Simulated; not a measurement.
# Spin waves in MnSe

MnSe, tetragonal, space group P4/nmm (No. 129), with a = 3.613 Å and c = 6.246 Å. Magnons computed with PBEsol with a Hubbard term (U − J = 4.0 eV on Mn, a chosen value on which the result depends), from exchange couplings between the atomic moments.

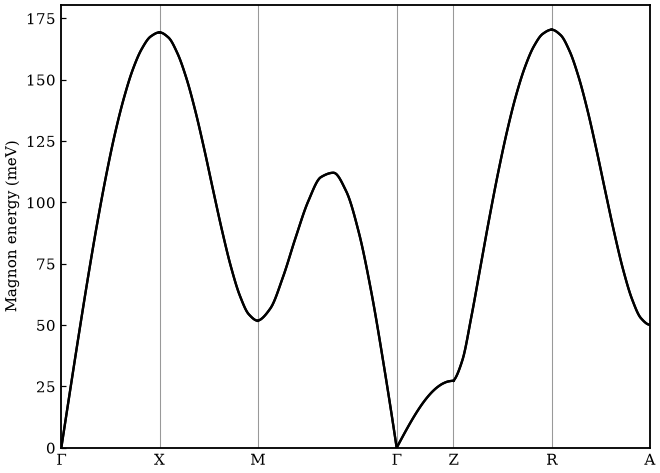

The order computed is antiferromagnetic, with moments of 3.79 μB on Mn. It is the lowest of the few orders that were tried for this material, which needn't be the order found in nature. Two branches, one for each magnetic atom of the cell and coinciding, reach up to 170.4 meV, at R. From Γ towards X the energy starts out roughly in proportion to the wavevector, as it should in an antiferromagnet. Spin–orbit coupling, which would open a small gap at Γ, is left out.

The run says nothing on whether this crystal structure is the stable one.

Run time: 11 min on 4 threads of Arm Neoverse V1, shared host (SCF, exchange couplings and bands, from a saved state, PBEsol+U, spin-polarised, MnSe, 4 atoms, k-mesh 8×8×6, cutoff 420 eV). The earlier runs whose files it reads are not counted.
